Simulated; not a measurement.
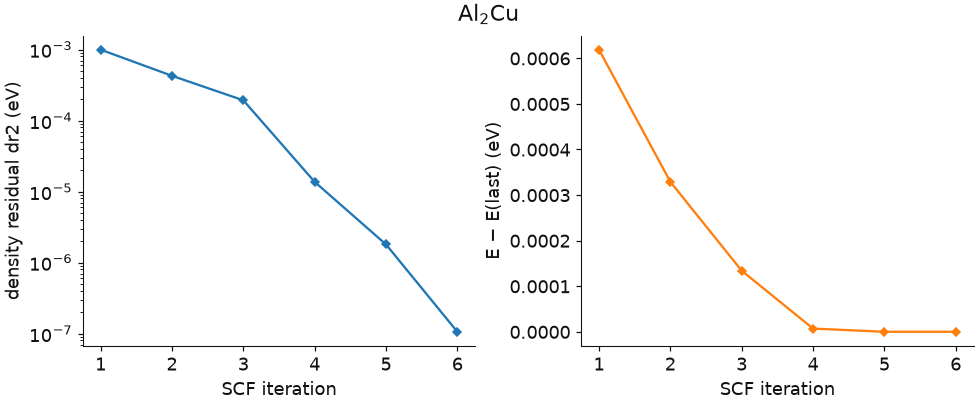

The plot shows the SCF iterations of a calculation: density residual dr2, Harris–Foulkes energy less its last value. The starting density is a sum of atomic densities corrected by a trained network, so the first residual is already small.

Al2Cu (3 atoms in the cell), run with an electronic-structure code.

```
crystal:
  lattice:
    - [-2.0446280232, 2.0957437238, 2.8912313231]
    - [2.0446280232, -2.0957437238, 2.8912313231]
    - [2.0446280232, 2.0957437238, -2.8912313231]
  atoms:
    - { symbol: Al, position: [0.75, 0.25, 0.5] }
    - { symbol: Al, position: [0.25, 0.75, 0.5] }
    - { symbol: Cu, position: [0.5, 0.5, 0.0] }
kpoints:
  mp_grid: { grid: [24, 24, 24] }
hamiltonian:
  xc: pbe
scf:
  occupations: { method: gaussian, width: 0.15 }
output:
  forces: true
  eigenvalues: true
  stress: true
```

Run as:
```bash
dft run input.yaml --threads 1 --pin off --max-ram 2560MiB --backend cpu --events-out ev --progress --plain --runs-dir out
```

### How did this run end?

It did not finish: the time limit cut it off after 6 iterations. The residual is still falling at the last step (down to 1.1 × 10⁻⁷). From the first spectrum the program read the system as a metal and chose the Kerker preconditioner.

### Read the residual at the first and at the last step drawn.

It starts near 10⁻³ and ends near 1.1 × 10⁻⁷ eV.

The run behind this (3 atoms in its input) was stopped at its time limit after 72 s of wall time on one thread of Intel Xeon Platinum 8259CL (Skylake/Cascade Lake), with a peak memory of 1.5 GiB. The host was shared, so the time is rough. The program was a development build.
